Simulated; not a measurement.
# Valence band of TlCl at several photon energies

TlCl in the cubic space group Pm3̄m, with a = 3.834 Å. Calculated with the PBEsol functional (a plane-wave cutoff of 420 eV and 8 × 8 × 8 k-points); the density of states was taken on 12 × 12 × 12 k-points. Each shell's density of states is weighted with its atomic cross section and its angular factor (linearly polarised light, analyser at 0°) and broadened (Gaussian of 0.2 eV, Lorentzian of 0.2 eV growing by 0.03 eV per eV of depth).

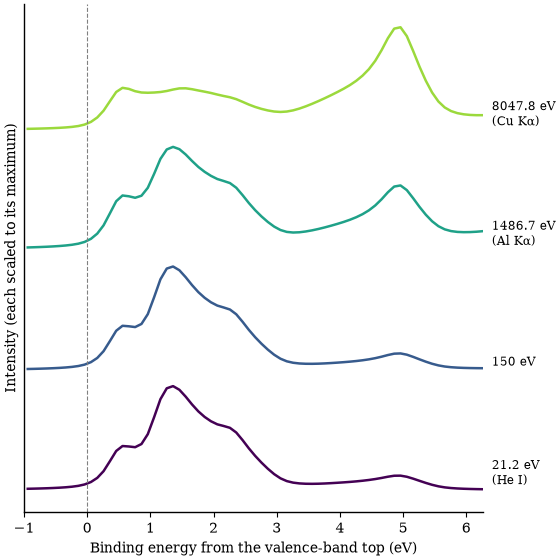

Shares of the plotted intensity:

| photon energy | Cl 3p (%) | Tl 6s (%) | Tl 5d (%) | Tl 6p (%) |
| --- | --- | --- | --- | --- |
| 21.2 eV (He I) | 96 | 2 | 0 | 2 |
| 150 eV | 94 | 3 | 2 | 0 |
| 1486.7 eV (Al Kα) | 52 | 25 | 17 | 4 |
| 8047.8 eV (Cu Kα) | 6 | 68 | 14 | 9 |

The strongest peak in the plot lies at 1.4 eV for 21.2 eV photons and at 5.0 eV for 8047.8 eV photons. Tl 6s gives 2 % of the plotted intensity at 21.2 eV and 68 % at 8047.8 eV. Other strong lines lie outside the plot: Tl 5d at 9.8 eV (with 150, 1486.7 and 8047.8 eV photons) and Cl 3s at 13.5 eV (with 150, 1486.7 and 8047.8 eV photons). Measured levels of such inner shells lie deeper. Spin–orbit coupling, left out here, splits the Tl 5d line. With the lifetime broadening chosen here, their tails reach into the plot and count in the shares.

The levels are Kohn–Sham ones, so measured peaks can lie elsewhere, and satellites and background are missing. Spin–orbit coupling is left out. It splits the 6p states of Tl by over 1 eV, so the real states there look different. The Tl 5d level splits in two as well.

Cost of the run (SCF, bands and DOS, PBEsol, TlCl, 2 atoms, k-mesh 8×8×8, cutoff 420 eV, dense mesh 12×12×12): 1.8 s of wall time on 4 threads of Arm Neoverse V2, shared host.
